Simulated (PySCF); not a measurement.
## Single-point calculation of C2H7N

- system: C2H7N, multiplicity 3
- method: B3LYP/6-31G*, UKS (PySCF 2.14.0)

The geometry is that of the parent species in another charge or spin state. The geometry comes from this level: PBE0-D4/def2-TZVP.

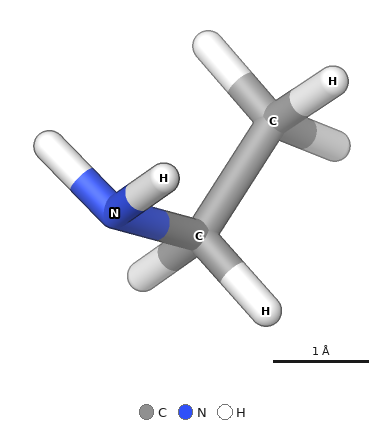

*The input geometry (stick view, seen at a tilt).*

**Input file (run.py)**
```python
from pyscf import gto, dft

mol = gto.Mole()
mol.atom = '''
C       -0.786000       0.493000      -0.521100
C        0.079100      -0.652700      -0.018000
N        1.196800      -0.274900       0.831400
H       -1.603400       0.130900      -1.151600
H       -0.194800       1.198600      -1.112400
H       -1.227000       1.045500       0.313900
H        0.480900      -1.211500      -0.869300
H       -0.539300      -1.362800       0.540400
H        0.864200       0.221000       1.650200
H        1.812700       0.361800       0.339500
'''
mol.verbose = 4
mol.basis = '6-31g*'
mol.max_memory = 1860
mol.spin = 2
mol.build()

calc0 = dft.UKS(mol, xc='b3lyp')
calc0.grids.level = 5
calc0.conv_tol = 1e-10
calc0.kernel()
if not calc0.converged:
    calc0 = calc0.newton().run(calc0.mo_coeff, calc0.mo_occ)

e_final = calc0.e_tot
print('Final energy', e_final)
```

Run as:
```bash
OMP_NUM_THREADS=1 python run.py
```

**Output**
```
PySCF version 2.14.0

[INPUT] num. atoms = 10
[INPUT] num. electrons = 26
[INPUT] charge = 0
[INPUT] spin (= nelec alpha-beta = 2S) = 2
[INPUT] symmetry False subgroup None
[INPUT] Mole.unit = angstrom
[INPUT] Symbol           X                Y                Z      unit          X                Y                Z       unit  Magmom
[INPUT]  1 C     -0.786000000000   0.493000000000  -0.521100000000 AA   -1.485324733908   0.931634979411  -0.984736283511 Bohr   0.0
[INPUT]  2 C      0.079100000000  -0.652700000000  -0.018000000000 AA    0.149477336453  -1.233424241504  -0.034015070242 Bohr   0.0
[INPUT]  3 N      1.196800000000  -0.274900000000   0.831400000000 AA    2.261624225879  -0.519485711643   1.571118299963 Bohr   0.0
[INPUT]  4 H     -1.603400000000   0.130900000000  -1.151600000000 AA   -3.029986868128   0.247365149706  -2.176208605049 Bohr   0.0
[INPUT]  5 H     -0.194800000000   1.198600000000  -1.112400000000 AA   -0.368118649065   2.265025732904  -2.102131340966 Bohr   0.0
[INPUT]  6 H     -1.227000000000   1.045500000000   0.313900000000 AA   -2.318693954841   1.975708663233   0.593185030501 Bohr   0.0
[INPUT]  7 H      0.480900000000  -1.211500000000  -0.869300000000 AA    0.908769293303  -2.289403199911  -1.642738920084 Bohr   0.0
[INPUT]  8 H     -0.539300000000  -1.362800000000   0.540400000000 AA   -1.019129298978  -2.575318762557   1.021207997715 Bohr   0.0
[INPUT]  9 H      0.864200000000   0.221000000000   1.650200000000 AA    1.633101316849   0.417629473529   3.118426050757 Bohr   0.0
[INPUT] 10 H      1.812700000000   0.361800000000   0.339500000000 AA    3.425506545999   0.683702911868   0.641562019290 Bohr   0.0

nuclear repulsion = 83.0578080862503
number of shells = 32
number of NR pGTOs = 109
number of NR cGTOs = 56
basis = 6-31g*
ecp = {}

******** <class 'pyscf.dft.uks.UKS'> ********
method = UKS
initial guess = minao
damping factor = 0
level_shift factor = 0
DIIS = <class 'pyscf.scf.diis.CDIIS'>
diis_start_cycle = 1
diis_space = 8
diis_damp = 0
SCF conv_tol = 1e-10
SCF conv_tol_grad = None
SCF max_cycles = 50
direct_scf = True
direct_scf_tol = 1e-13
number electrons alpha = 14  beta = 12
XC library pyscf.dft.libxc version 7.0.0
    S. Lehtola, C. Steigemann, M. J.T. Oliveira, and M. A.L. Marques.,  SoftwareX 7, 1–5 (2018)
XC functionals = b3lyp
    P. J. Stephens, F. J. Devlin, C. F. Chabalowski, and M. J. Frisch.,  J. Phys. Chem. 98, 11623 (1994)
radial grids:
    Treutler-Ahlrichs [JCP 102, 346 (1995); DOI:10.1063/1.469408] (M4) radial grids

becke partition: Becke, JCP 88, 2547 (1988); DOI:10.1063/1.454033
pruning grids: <function nwchem_prune>
grids dens level: 5
symmetrized grids: False
atomic radii adjust function: <function treutler_atomic_radii_adjust>
small_rho_cutoff = 0
Set gradient conv threshold to 1e-05
tot grids = 292856
init E= -135.207919572863
  alpha nocc = 14  HOMO = 0.0361092328435921  LUMO = 0.0841666330875728
  beta  nocc = 12  HOMO = -0.377739057368693  LUMO = -0.300679631987116

WARN: HOMO 0.0361092328435921 >= LUMO -0.300679631987116

cycle= 1 E= -134.875408098205  delta_E= 0.333  |g|= 0.229  |ddm|= 5.92
  alpha nocc = 14  HOMO = -0.00988913569606575  LUMO = 0.107372127484515
  beta  nocc = 12  HOMO = -0.304968248108179  LUMO = -0.22271702669329

WARN: HOMO -0.00988913569606575 >= LUMO -0.22271702669329

cycle= 2 E= -134.812951332051  delta_E= 0.0625  |g|= 0.415  |ddm|= 3.38
  alpha nocc = 14  HOMO = 0.00620743726933037  LUMO = 0.124191394185957
  beta  nocc = 12  HOMO = -0.354010137642751  LUMO = -0.196311717363479

WARN: HOMO 0.00620743726933037 >= LUMO -0.196311717363479

cycle= 3 E= -134.910366531499  delta_E= -0.0974  |g|= 0.0595  |ddm|= 1.33
  alpha nocc = 14  HOMO = 0.00146444739935081  LUMO = 0.122741256639087
  beta  nocc = 12  HOMO = -0.360811834804003  LUMO = -0.204071124615361

WARN: HOMO 0.00146444739935081 >= LUMO -0.204071124615361

cycle= 4 E= -134.912202838845  delta_E= -0.00184  |g|= 0.0216  |ddm|= 0.333
  alpha nocc = 14  HOMO = 0.00144430054966449  LUMO = 0.124268066213786
  beta  nocc = 12  HOMO = -0.36027410636225  LUMO = -0.194198000358312

WARN: HOMO 0.00144430054966449 >= LUMO -0.194198000358312

cycle= 5 E= -134.912706377917  delta_E= -0.000504  |g|= 0.00738  |ddm|= 0.258
  alpha nocc = 14  HOMO = 0.000289106079103707  LUMO = 0.124247206774159
  beta  nocc = 12  HOMO = -0.359877059963017  LUMO = -0.193707249407452

WARN: HOMO 0.000289106079103707 >= LUMO -0.193707249407452

cycle= 6 E= -134.912788647012  delta_E= -8.23e-05  |g|= 0.00243  |ddm|= 0.169
  alpha nocc = 14  HOMO = 0.0005186418955061  LUMO = 0.124263112423794
  beta  nocc = 12  HOMO = -0.360109100066531  LUMO = -0.193158866922786

WARN: HOMO 0.0005186418955061 >= LUMO -0.193158866922786

cycle= 7 E= -134.912798728583  delta_E= -1.01e-05  |g|= 0.00074  |ddm|= 0.0566
  alpha nocc = 14  HOMO = 0.000562840889551275  LUMO = 0.124354950260248
  beta  nocc = 12  HOMO = -0.360053145980129  LUMO = -0.192934934424044

WARN: HOMO 0.000562840889551275 >= LUMO -0.192934934424044

cycle= 8 E= -134.912799197599  delta_E= -4.69e-07  |g|= 0.000311  |ddm|= 0.0112
  alpha nocc = 14  HOMO = 0.000528189146191682  LUMO = 0.124323359050881
  beta  nocc = 12  HOMO = -0.360095270739694  LUMO = -0.19299901385198

WARN: HOMO 0.000528189146191682 >= LUMO -0.19299901385198

cycle= 9 E= -134.912799251701  delta_E= -5.41e-08  |g|= 8.09e-05  |ddm|= 0.00187
  alpha nocc = 14  HOMO = 0.000535153892839091  LUMO = 0.124329616075348
  beta  nocc = 12  HOMO = -0.360091075704329  LUMO = -0.192985210972115

WARN: HOMO 0.000535153892839091 >= LUMO -0.192985210972115

cycle= 10 E= -134.912799257421  delta_E= -5.72e-09  |g|= 1.3e-05  |ddm|= 0.000732
  alpha nocc = 14  HOMO = 0.000534261096770461  LUMO = 0.124330349921239
  beta  nocc = 12  HOMO = -0.360091583879941  LUMO = -0.192983542713395

WARN: HOMO 0.000534261096770461 >= LUMO -0.192983542713395

cycle= 11 E= -134.912799257693  delta_E= -2.72e-10  |g|= 4.63e-06  |ddm|= 0.000268
  alpha nocc = 14  HOMO = 0.00053426690996794  LUMO = 0.124330239941693
  beta  nocc = 12  HOMO = -0.3600918511196  LUMO = -0.192983818389908

WARN: HOMO 0.00053426690996794 >= LUMO -0.192983818389908

cycle= 12 E= -134.912799257717  delta_E= -2.34e-11  |g|= 1.26e-06  |ddm|= 2.06e-05
  alpha nocc = 14  HOMO = 0.000534388335341252  LUMO = 0.124330321147785
  beta  nocc = 12  HOMO = -0.360091798411028  LUMO = -0.192983323643186
```

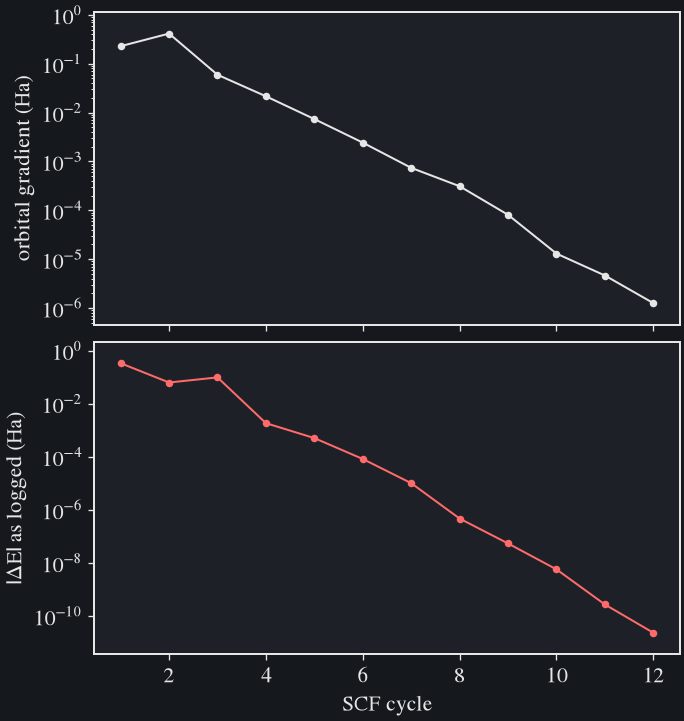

*Convergence of the self-consistent field: orbital gradient and size of the energy change against the SCF cycle.*

The residual falls almost steadily, with no more than small rises.

```
WARN: HOMO 0.000534388335341252 >= LUMO -0.192983323643186

Extra cycle  E= -134.912799257718  delta_E= -1.39e-12  |g|= 1e-06  |ddm|= 5.48e-06
converged SCF energy = -134.912799257718  <S^2> = 2.0030895  2S+1 = 3.002059
Final energy -134.91279925771815
```

**Results in brief**

- outcome: converged
- total energy: −134.912799 hartree
- basis functions: 56
- ⟨S²⟩: 2.003
- dipole moment: 1.75 D
- hardware: 1 thread of Arm Neoverse V1, 24 GiB of memory available, shared host
- wall time: 21 s
- peak memory: 0.35 GiB

**Notes**

Further notes kept with the run: logged alpha LUMO and gap are faulty.
